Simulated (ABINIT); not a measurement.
**BeS (F-43m): ε∞ against volume**

The cell of BeS (F-43m) is scaled evenly and the response computed anew at each volume, on one mesh.

It takes space group F-43m (No. 216, cubic). The conventional cell has a = 4.850 Å, b = 4.850 Å, c = 4.850 Å, α = 90.00°, β = 90.00°, γ = 90.00°. Around S on site c lie 4 Be at 2.10 Å. Be on site a is surrounded by 4 S at 2.10 Å.

Method: ABINIT 10.8.3, PBE, independent particles, k-mesh 12×12×12, Lorentzian half width 0.04 eV.

Launch of the response step: `optic optic.abi`. The series took 2.5 min in all, its band step included, on 4 threads of Intel(R) Xeon(R) Processor @ 2.70GHz, with other jobs on the host.

```
V/V₀  V (Å³, primitive cell)      ε∞
0.94                   26.81  5.8404
0.97                   27.67  5.7757
1.00                   28.52  5.7165
1.03                   29.38  5.6641
1.06                   30.23       ?
```

For small changes the quantity should be close to linear in ln V.

Working, on the rows shown:

| x = ln(V/V₀) | y = ε∞ |
| --- | --- |
| -0.0618754 | 5.8404 |
| -0.0304592 | 5.7757 |
| 0 | 5.7165 |
| 0.0295588 | 5.6641 |

Means: x̄ = -0.015694, ȳ = 5.7492. Σ(x − x̄)(y − ȳ) = -0.008967, Σ(x − x̄)² = 0.004645. Slope = -0.008967 / 0.004645 = -1.931; intercept = ȳ − slope · x̄ = 5.7189. The line misses the rows shown by at most 0.0024.

What does the fit predict for the withheld row, and how well does it do?

At x = 0.058269 the line gives y = 5.6064. The run gave 5.6179, so the extrapolation is off by 0.012, 5 % of the range in the table.

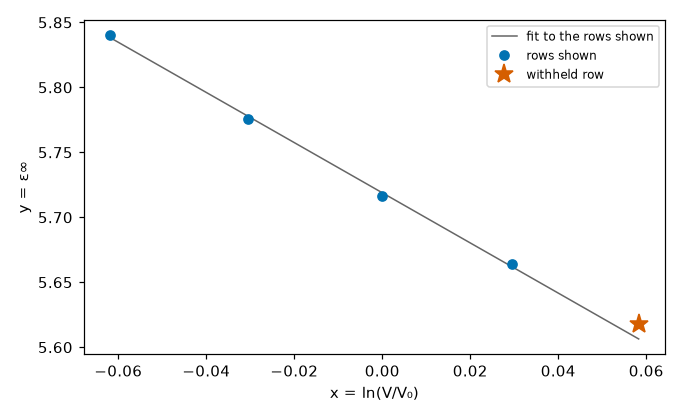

Between the rows on either side of x = 0 the slope is (5.6641 − 5.7757) / (0.029559 − (-0.030459)) = -1.859. So d ln ε∞/d ln V = -0.33 at V₀: ε∞ rises under slight compression. Fixed polarisabilities with Lorentz local fields (Clausius-Mossotti) would give −(ε − 1)(ε + 2)/3ε = -2.12, so the polarisability itself falls as the cell is compressed. The cell comes from an older database entry, whose edges can be off by a per cent or so. Excitons are left out and so are local fields; PBE gaps are as a rule too small. The values come from a sum over the points of one k-mesh and carry its error, which grows as the direct gap shrinks.

[Logs are printed without paths, hosts, clocks, repeated set-up lines and the standing remarks that a program may print on its own settings, such as how far it seeks lower states.]
